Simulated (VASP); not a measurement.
# BaRh₂As₂: density of states

BaRh₂As₂ in the tetragonal space group I4/mmm, a = 4.056 Å and c = 12.872 Å. An optB86b-vdW calculation by VASP (14 × 14 × 14 k-points). The cell was relaxed with optB86b-vdW. Zero is the Fermi level.

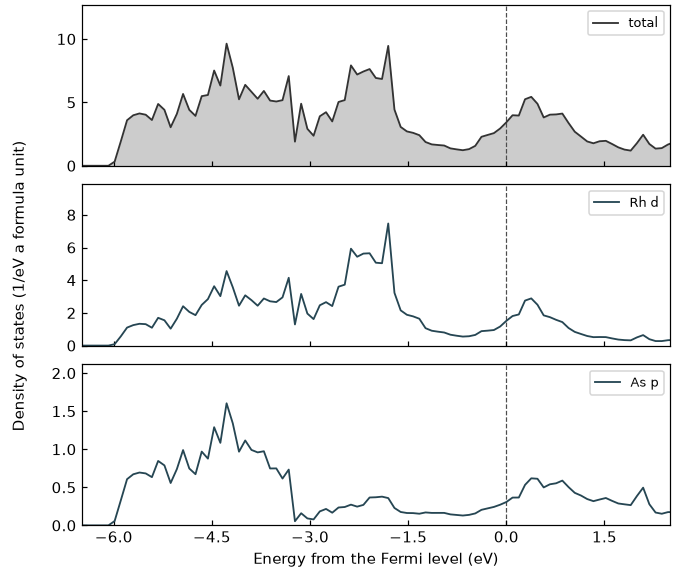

The density of states at the Fermi level is 3.4 per eV and formula unit. By $\gamma = \pi^2 k_B^2 N(E_F)/3$ this means an electronic heat capacity of 8.1 mJ/(mol K²) times the temperature, before electron–phonon coupling raises it. The filled states reach without a break from zero down to about −6.0 eV and hold 26 electrons a formula unit; taken together they are mostly Rh d (about 55 %). The run's other 24 electrons a formula unit lie deeper. The curves by orbital and the shares of the total count only what lies inside spheres round the atoms; the rest lies between them. Spin–orbit coupling isn't included.

The run (VASP, SCF and DOS, optB86b-vdW, BaAs2Rh2, 5 atoms, k-mesh 14×14×14, cutoff 400 eV) took 9.9 min on 4 MPI ranks of Intel Xeon Platinum 8259CL at 2.50GHz (Skylake/Cascade Lake), shared host.
